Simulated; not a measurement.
# Charge state 0 of V_S in MgS (F-43m)

Wanted: the geometry of V_S at charge 0 in MgS (F-43m), and the states that it brings. We take a cell of 54 host atoms with 1 S taken out.

Calculated with an electronic-structure code; plane-wave PAW DFT, r2SCAN and PBEsol; relaxation and single points of a defect supercell.

## Step 1: Starting point

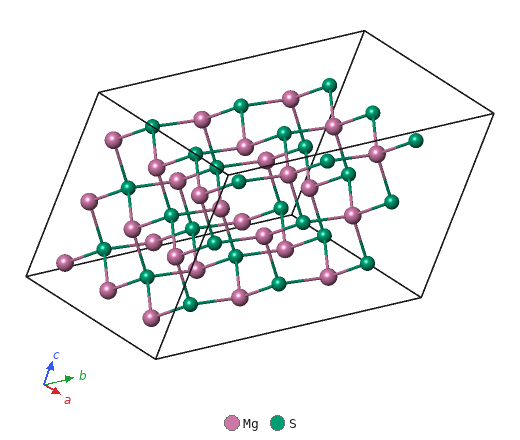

Start, viewed slightly off an axis; magnesium pink, sulfur teal.

The cell holds 53 atoms: 27 Mg and 26 S. Cell: a = 12.014 Å, b = 12.014 Å, c = 12.014 Å, α = 60.0°, β = 60.0°, γ = 60.0°. It derives from MgS (space group F-43m). Nearest the centre at fractional (0.417, 0.417, 0.417): Mg28 at 2.45 Å, Mg32 at 2.45 Å, Mg44 at 2.45 Å, Mg27 at 2.45 Å, S24 at 4.00 Å, S16 at 4.00 Å, S10 at 4.00 Å, S12 at 4.00 Å.

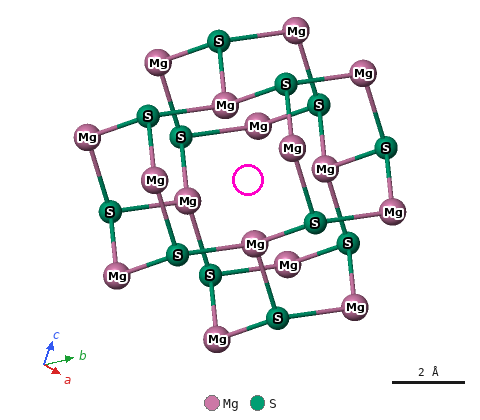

The atoms within 5 Å of the centre. A ring marks the centre wherever it is empty.

Known beforehand: the electronic dielectric constant, 4.14, and the static one, 6.73, computed on the host (DFPT, PBEsol, on the r2SCAN cell), and a cell off the functional's own equilibrium shifts the ionic part.

The cell's shortest repeat is 12.0 Å.

## Step 2: Relaxation, r2SCAN

Each atom starts 0.05 Å or so off its site in a random direction: a symmetric start keeps its symmetry, and would miss off-centre moves and Jahn–Teller distortions. Forces are taken at one point at (¼, ¼, ¼).

Input file q0.relax/input.yaml:

```yaml
crystal:
  lattice:
    - [0.0, 8.49516063, 8.49516063]
    - [8.49516063, 0.0, 8.49516063]
    - [8.49516063, 8.49516063, 0.0]
  atoms:
    - { symbol: Mg, position: [0.0, 0.0, 0.0] }
    - { symbol: S, position: [0.08333333, 0.08333333, 0.08333333] }
    - { symbol: Mg, position: [0.0, 0.0, 0.33333333] }
    - { symbol: S, position: [0.08333333, 0.08333333, 0.41666667] }
    - { symbol: Mg, position: [0.0, 0.0, 0.66666667] }
    - { symbol: S, position: [0.08333333, 0.08333333, 0.75] }
    - { symbol: Mg, position: [0.0, 0.33333333, 0.0] }
    - { symbol: S, position: [0.08333333, 0.41666667, 0.08333333] }
    - { symbol: Mg, position: [0.0, 0.33333333, 0.33333333] }
    - { symbol: S, position: [0.08333333, 0.41666667, 0.41666667] }
    - { symbol: Mg, position: [0.0, 0.33333333, 0.66666667] }
    - { symbol: S, position: [0.08333333, 0.41666667, 0.75] }
    - { symbol: Mg, position: [0.0, 0.66666667, 0.0] }
    - { symbol: S, position: [0.08333333, 0.75, 0.08333333] }
    - { symbol: Mg, position: [0.0, 0.66666667, 0.33333333] }
    - { symbol: S, position: [0.08333333, 0.75, 0.41666667] }
    - { symbol: Mg, position: [0.0, 0.66666667, 0.66666667] }
    - { symbol: S, position: [0.08333333, 0.75, 0.75] }
    - { symbol: Mg, position: [0.33333333, 0.0, 0.0] }
    - { symbol: S, position: [0.41666667, 0.08333333, 0.08333333] }
    - { symbol: Mg, position: [0.33333333, 0.0, 0.33333333] }
    - { symbol: S, position: [0.41666667, 0.08333333, 0.41666667] }
    - { symbol: Mg, position: [0.33333333, 0.0, 0.66666667] }
    - { symbol: S, position: [0.41666667, 0.08333333, 0.75] }
    - { symbol: Mg, position: [0.33333333, 0.33333333, 0.0] }
    - { symbol: S, position: [0.41666667, 0.41666667, 0.08333333] }
    - { symbol: Mg, position: [0.33333333, 0.33333333, 0.33333333] }
    - { symbol: Mg, position: [0.33333333, 0.33333333, 0.66666667] }
    - { symbol: S, position: [0.41666667, 0.41666667, 0.75] }
    - { symbol: Mg, position: [0.33333333, 0.66666667, 0.0] }
    - { symbol: S, position: [0.41666667, 0.75, 0.08333333] }
    - { symbol: Mg, position: [0.33333333, 0.66666667, 0.33333333] }
    - { symbol: S, position: [0.41666667, 0.75, 0.41666667] }
    - { symbol: Mg, position: [0.33333333, 0.66666667, 0.66666667] }
    - { symbol: S, position: [0.41666667, 0.75, 0.75] }
    - { symbol: Mg, position: [0.66666667, 0.0, 0.0] }
    - { symbol: S, position: [0.75, 0.08333333, 0.08333333] }
    - { symbol: Mg, position: [0.66666667, 0.0, 0.33333333] }
    - { symbol: S, position: [0.75, 0.08333333, 0.41666667] }
    - { symbol: Mg, position: [0.66666667, 0.0, 0.66666667] }
    - { symbol: S, position: [0.75, 0.08333333, 0.75] }
    - { symbol: Mg, position: [0.66666667, 0.33333333, 0.0] }
    - { symbol: S, position: [0.75, 0.41666667, 0.08333333] }
    - { symbol: Mg, position: [0.66666667, 0.33333333, 0.33333333] }
    - { symbol: S, position: [0.75, 0.41666667, 0.41666667] }
    - { symbol: Mg, position: [0.66666667, 0.33333333, 0.66666667] }
    - { symbol: S, position: [0.75, 0.41666667, 0.75] }
    - { symbol: Mg, position: [0.66666667, 0.66666667, 0.0] }
    - { symbol: S, position: [0.75, 0.75, 0.08333333] }
    - { symbol: Mg, position: [0.66666667, 0.66666667, 0.33333333] }
    - { symbol: S, position: [0.75, 0.75, 0.41666667] }
    - { symbol: Mg, position: [0.66666667, 0.66666667, 0.66666667] }
    - { symbol: S, position: [0.75, 0.75, 0.75] }
  host:
    repeats: [3, 3, 3]
    atoms:
      - { symbol: Mg, position: [0.0, 0.0, 0.0] }
      - { symbol: S, position: [0.25, 0.25, 0.25] }
basis:
  ecutwfc: 500
  xc_grid: 2
hamiltonian:
  xc: r2scan
  pseudopotentials: { kind: paw, paw: { folder: soft_1 } }
kpoints:
  mp_grid: { grid: [1, 1, 1], shift: [0.25, 0.25, 0.25] }
scf:
  occupations: { method: fixed }
  max_iter: 80
output:
  forces: true
  charged_corrections:
    epsilon: 4.14
    static_epsilon: 6.73
    defect_position: [0.416667, 0.416667, 0.416667]
relax:
  f_tol: 0.02
  max_steps: 80
  random_displacement: { amplitude: 0.05, seed: 4060 }
checkpoint:
  write: "../q0.relax.run"
  compress: false
  write_wavefunctions: true
  write_every: 100000
```

On the command line:

```
dft run input.yaml --threads 4 --pin off --max-ram 15073MiB --backend cpu --events-out ev --progress --plain --runs-dir out
```

Numbers of over 12 decimals in the logs are rounded to 6 here.

The program printed:

```text
[... repeated set-up lines and file paths are left out, and long positions are rounded to six places ...]
Engine: dft, x86_64-unknown-linux-gnu
Pseudopotentials: kind: paw
Pseudopotential: Mg, paw, valence charge 10, recommended cutoff 500 eV (meta_gga), soft_1/Mg.paw
Pseudopotential: S, paw, valence charge 6, recommended cutoff 500 eV (meta_gga), soft_1/S.paw
Functional definition: r2SCAN
  parameter k0 = 0.174
  parameter k1 = 0.065
  parameter a1 = 4.9479
  exchange = r2scan_x(k0 = k0, k1 = k1, a1 = a1)
  correlation = r2scan_c
Crystal: 53 atoms, lattice volume = 1226.153 Å³
Basis set: ecut = 500 eV, 30923 PW (Γ), exchange–correlation on 180×180×180 points (8 copies of the dense FFT grid, shifted against one another)
Bands: 266, of which v1, the nominal top of the filled ones, is band 213 counted from 1 (212 counted from 0)
Symmetry: 1 space group operations
k-points: 1
Non-local potential: Mg, projectors of the file, l = 0: 3, l = 1: 2, l = 2: 1
Non-local potential: S, projectors of the file, l = 0: 2, l = 1: 2, l = 2: 1
PAW form: soft (Blöchl's): semilocal exchange-correlation on the pseudo side does not see the compensation charge
PAW frozen core: Mg, regenerated for the run's functional (the file was generated under x = pbe(κ = 0.804, μ = 0.219515), c = pbe(β = 0.066725))
PAW frozen core: S, regenerated for the run's functional (the file was generated under x = pbe(κ = 0.804, μ = 0.219515), c = pbe(β = 0.066725))
PAW one-centre angular grid: Mg, 302 points (default); XC on 224 Gauss nodes
PAW one-centre angular grid: S, 302 points (default); XC on 160 Gauss nodes
Initial density: superposition of atomic densities (chi_scale 0.1, normalization cell, long waves kept (reshape's long-wave potential 0.18 eV rms))
Initial wavefunctions: pseudopotential atomic-orbital guess
Functional: x = r2scan, c = r2scan; τ floored in thin density (d = 2e-4 eV/Å³)
SCF iter   1: F=—  HF=-75644.048137 eV  |F-HF|=—  |Δ(HF+E_count)|=         —  Δρ=3.97e-2  dr2=1.71e1  dr2_τ=3.93e-1  ethr=3.10e-3  ⟨swp⟩=6.0  Hψ=768  notcnv=0  defer=49
preconditioner: auto → Resta (q_TF=auto, 2.288 Å⁻¹)  ε∞=3.1  [insulator: Δε(μ)=2.339 eV  Ē_g=10.583 eV  n_scr=258 (ndim 8)  ℏωp=15.4 eV  f_vac=0.000  ε∞_Penn≈3.1]
SCF iter   2: F=—  HF=-75644.683414 eV  |F-HF|=—  |Δ(HF+E_count)|=   6.35e-1  Δρ=2.04e-2  dr2=5.08e0  dr2_τ=9.59e-2  ethr=3.10e-3  ⟨swp⟩=3.0  Hψ=504  notcnv=0  defer=49
SCF iter   3: F=—  HF=-75646.487695 eV  |F-HF|=—  |Δ(HF+E_count)|=    1.80e0  Δρ=3.82e-3  dr2=2.35e-1  dr2_τ=4.41e-3  ethr=1.19e-3  ⟨swp⟩=3.0  Hψ=307  notcnv=0  defer=51
SCF iter   4: F=—  HF=-75646.584832 eV  |F-HF|=—  |Δ(HF+E_count)|=   9.71e-2  Δρ=8.39e-4  dr2=8.34e-3  dr2_τ=1.41e-4  ethr=5.53e-5  ⟨swp⟩=3.0  Hψ=327  notcnv=0  defer=51
SCF iter   5: F=—  HF=-75646.589987 eV  |F-HF|=—  |Δ(HF+E_count)|=   5.15e-3  Δρ=1.11e-4  dr2=2.52e-4  dr2_τ=1.17e-5  ethr=1.96e-6  ⟨swp⟩=2.0  Hψ=347  notcnv=0  defer=51
SCF iter   6: F=—  HF=-75646.590075 eV  |F-HF|=—  |Δ(HF+E_count)|=   8.84e-5  Δρ=3.27e-5  dr2=1.74e-5  dr2_τ=6.40e-7  ethr=5.93e-8  ⟨swp⟩=2.0  Hψ=325  notcnv=0  defer=51
SCF iter   7: F=-75646.590083 eV  HF=-75646.590083 eV  |F-HF|=1.21e-7  |Δ(HF+E_count)|=   7.70e-6  Δρ=6.26e-6  dr2=7.64e-7  dr2_τ=7.52e-8  ethr=2.35e-9  ⟨swp⟩=5.0  Hψ=775  notcnv=0
SCF 1 converged in 7 iterations: F = -75646.590083 eV  dr2 = 7.64e-7
  greatest PAW one-centre occupation: 1.000 electrons in one spin orbital (limit 2), on the Mg atom at site 37 (counted from 0), in its partial waves of l = 0
relax step   1: F+E_penalty+E_count = -75646.59008297 eV  Δ(F+E_penalty+E_count) = +0.000e0 eV  max|allowed force component| = 6.400e-1 eV/Å  Δτ_max = 0.0000 Å  (7 SCF iters, dr2 threshold 1.00e-5 eV, accepted)
[... the SCF cycles and remarks between the steps are left out from here to the last step ...]
relax step   2: F+E_penalty+E_count = -75647.18831949 eV  Δ(F+E_penalty+E_count) = -5.982e-1 eV  max|allowed force component| = 2.829e-1 eV/Å  Δτ_max = 0.1949 Å  (6 SCF iters, dr2 threshold 2.56e-5 eV, accepted)
relax step   3: F+E_penalty+E_count = -75647.28718908 eV  Δ(F+E_penalty+E_count) = -9.887e-2 eV  max|allowed force component| = 1.153e-2 eV/Å  Δτ_max = 0.0406 Å  (5 SCF iters, dr2 threshold 5.00e-6 eV, accepted)
iter 1 solved again at ethr=4.06e-10 eV; its pass at ethr=3.10e-3 eV (dr2=1.73e-6 eV) is discarded
SCF iter   1: F=—  HF=-75647.287188 eV  |F-HF|=—  |Δ(HF+E_count)|=         —  Δρ=1.06e-5  dr2=1.73e-6  dr2_τ=1.50e-7  ethr=4.06e-10  ⟨swp⟩=1.0  Hψ=647  notcnv=0  defer=49
SCF iter   2: F=—  HF=-75647.287189 eV  |F-HF|=—  |Δ(HF+E_count)|=   6.32e-7  Δρ=6.24e-6  dr2=6.51e-7  dr2_τ=1.06e-8  ethr=4.06e-10  ⟨swp⟩=2.0  Hψ=247  notcnv=0  defer=49
SCF iter   3: F=-75647.287189 eV  HF=-75647.287189 eV  |F-HF|=1.60e-8  |Δ(HF+E_count)|=   5.03e-7  Δρ=1.33e-6  dr2=3.52e-8  dr2_τ=1.87e-9  ethr=2.35e-11  ⟨swp⟩=3.0  Hψ=884  notcnv=0
SCF 4 converged in 3 iterations: F = -75647.287189 eV  dr2 = 3.52e-8
relax step   4: F+E_penalty+E_count = -75647.28718949 eV  Δ(F+E_penalty+E_count) = -4.164e-7 eV  max|allowed force component| = 1.130e-2 eV/Å  Δτ_max = 0.0000 Å  (3 SCF iters, accepted)
NSCF: frozen V_eff on 1 k-points
the band table was solved once a step of the walk had ended and its energy, with any forces and stress, was formed, with the checks that follow a solve (1311 applications of the Hamiltonian). They found nothing against the state; [...]
iter 1 solved again at ethr=8.27e-12 eV; its pass at ethr=3.10e-3 eV (dr2=3.52e-8 eV) is discarded
SCF iter   1: F=—  HF=-75647.287189 eV  |F-HF|=—  |Δ(HF+E_count)|=         —  Δρ=1.33e-6  dr2=3.52e-8  dr2_τ=1.87e-9  ethr=8.27e-12  ⟨swp⟩=1.0  Hψ=738  notcnv=0
SCF iter   2: F=-75647.287189 eV  HF=-75647.287189 eV  |F-HF|=7.97e-9  |Δ(HF+E_count)|=   1.27e-8  Δρ=8.53e-7  dr2=1.53e-8  dr2_τ=1.12e-10  ethr=8.27e-12  ⟨swp⟩=3.0  Hψ=566  notcnv=0
SCF 5 converged in 2 iterations: F = -75647.287189 eV  dr2 = 1.53e-8
NSCF: frozen V_eff on 1 k-points
the band table was solved once a step of the walk had ended and its energy, with any forces and stress, was formed, with the checks that follow a solve (878 applications of the Hamiltonian). They found nothing against the state; [...]
SCF converged after 2 iterations
Free energy (F): -75647.287189 eV
Harris-Foulkes:  -75647.287189 eV  (|F-HF|=7.97e-9)
Internal energy: -75647.287189 eV  (E = F + TS)
E sigma→0 (E₀):  -75647.287189 eV
Fermi energy:    4.157224 eV
--- Per-component energies (eV) ---
  E_band       = -10524.682952
  E_kinetic    = 4658.825408
  E_local      = -53619.938440  (includes V_loc(G=0)·N_el)
  E_nonlocal   = 6157.033406
  E_hartree    = 18644.867405
  E_xc         = -2882.654794
  E_vxc        = -3319.719594  (∫ρ·V_xc dr)
  E_paw        = -24278.016830  (= ΣΔE_a)
  E_vpaw       = -1864.102059  (= ΣTr[D̂ρ^β])
  E_aug_tail   = -0.000548  (compensation charges beyond the density's cutoff)
  E_vtau       = 173.484617  (kinetic-family band-sum trace: ∫τ·v_τ [+ j·A + Jᵃ·Aᵃ] dr)
  E_ewald      = -24323.841244
  E_core_change = -3.561552  (= ΣΔE_core)
  E_smearing   = -0.000000  (= −TS)
  E_closure    = 0.000000  (closes the sum)
  Σ components = -75647.287189   (vs F -75647.287189, Δ=0.00e0)
--- Forces (eV/Å), atoms counted from 1 ---
  atom   1  Mg    -0.00363642    -0.00412949    -0.00291699
  atom   2  S     -0.00192820    -0.00310813    -0.00421249
  [... 7 atoms left out ...]
  atom  10  S      0.00185790    -0.00177191    -0.00224914
  [... 1 atom left out ...]
  atom  12  S      0.00718713    -0.00315373    -0.00459863
  [... 3 atoms left out ...]
  atom  16  S      0.00809754     0.00250604    -0.00545868
  [... 7 atoms left out ...]
  atom  24  S      0.00336874     0.00806546    -0.00197874
  [... 2 atoms left out ...]
  atom  27  Mg    -0.00138833     0.00479047     0.00515813
  atom  28  Mg    -0.01067232    -0.01143672     0.00795705
  atom  29  S      0.00598176     0.00444344    -0.00027868
  [... 1 atom left out ...]
  atom  31  S      0.00077761     0.00653611    -0.00188480
  atom  32  Mg    -0.00817998     0.00210085    -0.00854406
  [... 11 atoms left out ...]
  atom  44  Mg     0.00892609    -0.00207559    -0.00241277
  [... 9 atoms left out ...]
  max |Σ_I F_I| component: 4.30e-2 eV/Å
--- Band table (eV) ---
  k-point 0: bands = ["-74.2211", "-74.1709", "-74.1703", "-74.1700", [... 258 left out ...] "10.7823", "10.9367", "10.9382", "10.9713"]
--- Relaxed structure (4 steps of the walk, 4 accepted, 0 SCFs on fresh bases) ---
  F+E_penalty+E_count = -75647.28718949 eV   max|allowed force component| = 1.130e-2 eV/Å
  atoms:
    - { symbol: Mg, position: [-0.000945, -0.000213, 0.001096] }
    - { symbol: S, position: [0.082707, 0.083044, 0.084300] }
    [... 7 atoms left out ...]
    - { symbol: S, position: [0.086269, 0.415705, 0.417273] }
    [... 1 atom left out ...]
    - { symbol: S, position: [0.086307, 0.416039, 0.748306] }
    [... 3 atoms left out ...]
    - { symbol: S, position: [0.086488, 0.746938, 0.417031] }
    [... 7 atoms left out ...]
    - { symbol: S, position: [0.415569, 0.086327, 0.748323] }
    [... 2 atoms left out ...]
    - { symbol: Mg, position: [0.338477, 0.338920, 0.340467] }
    - { symbol: Mg, position: [0.338617, 0.338653, 0.650497] }
    - { symbol: S, position: [0.415451, 0.415998, 0.748610] }
    [... 1 atom left out ...]
    - { symbol: S, position: [0.415721, 0.747010, 0.087525] }
    - { symbol: Mg, position: [0.338901, 0.648744, 0.340043] }
    [... 11 atoms left out ...]
    - { symbol: Mg, position: [0.648132, 0.338987, 0.340120] }
    [... 9 atoms left out ...]
```

Run time: 1.7 min. Hardware: 4 threads of Intel Xeon Platinum 8259CL at 2.50GHz (Skylake/Cascade Lake), shared host; peak memory 2.9 GiB; 6.4 min of CPU time.

Relaxation path:

| step | energy less that of the first step (eV) | largest force component (eV/Å) |
| --- | --- | --- |
| 1 | 0.0000 | 0.6400 |
| 2 | -0.5982 | 0.2829 |
| 3 | -0.6971 | 0.0115 |
| 4 | -0.6971 | 0.0113 |

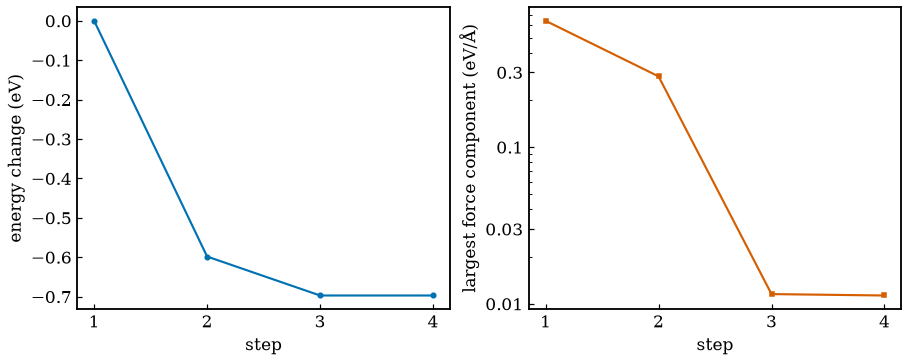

Energy and largest force along the relaxation.

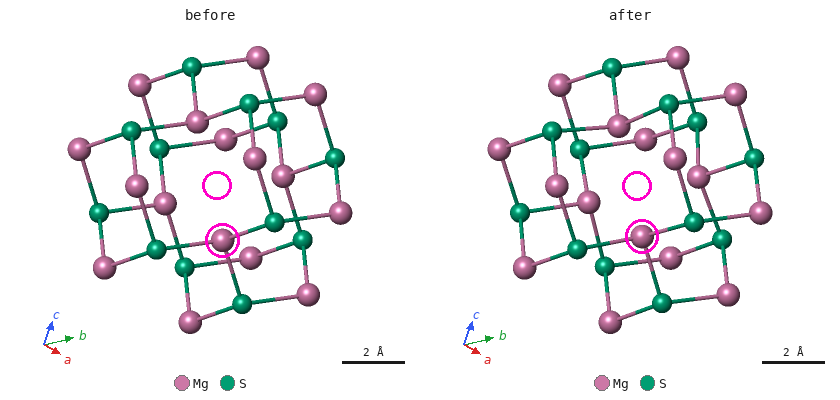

Before and after: the atoms that start within 5 Å of the centre. Mg44, which moves most, is ringed if it is among them. A ring with no atom in it marks the empty centre.

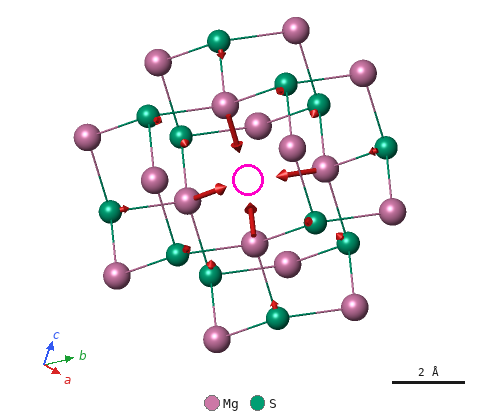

Displacements in the relaxation from the typed sites near the centre, exaggerated, the mean shift taken out; the longest in the cell stands for 0.18 Å. A ring marks the centre wherever it is empty.

The atoms that moved most (Å, from the sites as typed, ahead of the random displacement, the mean shift of all atoms taken out):

| atom | dx | dy | dz | length |
| --- | --- | --- | --- | --- |
| Mg44 | 0.099 | -0.102 | -0.102 | 0.175 |
| Mg27 | 0.102 | 0.102 | 0.099 | 0.175 |
| Mg32 | -0.102 | 0.102 | -0.097 | 0.174 |
| Mg28 | -0.099 | -0.095 | 0.098 | 0.168 |
| S16 | -0.029 | 0.028 | 0.008 | 0.041 |
| S26 | 0.027 | 0.027 | -0.010 | 0.040 |
| S12 | -0.026 | 0.009 | 0.027 | 0.039 |
| S45 | -0.008 | -0.029 | -0.024 | 0.039 |

The largest force component ends at 0.0113 eV/Å, within the tolerance of 0.02 eV/Å. The energy fell by 0.70 eV, counted from the randomly displaced start.

The atoms nearest to the centre after the run:

| atom | distance (Å) |
| --- | --- |
| Mg44 | 2.271 |
| Mg32 | 2.277 |
| Mg27 | 2.277 |
| Mg28 | 2.294 |
| S43 | 3.959 |
| S26 | 3.960 |
| S31 | 3.962 |
| S45 | 3.963 |
| S39 | 3.967 |
| S16 | 3.967 |
| S22 | 3.968 |
| S33 | 3.968 |
| S10 | 3.972 |
| S24 | 3.977 |
| S12 | 3.977 |
| S29 | 3.977 |

(Part 1 of 2 ends here.)

[Logs are printed without paths, hosts, clocks, repeated set-up lines and the standing remarks that a program may print on its own settings, such as how far it seeks lower states.]

[Hosts, paths, dates, database ids (printed as entryN), source tags and the programs' standing remarks are cut or masked in the printed files.]

[A defect's name tells the site on which it was built; relaxed atoms can leave that site.]

[For some hosts the program warned that the k-mesh of the response run may be too coarse for force constants and the static dielectric constant; such warnings are not shown here.]
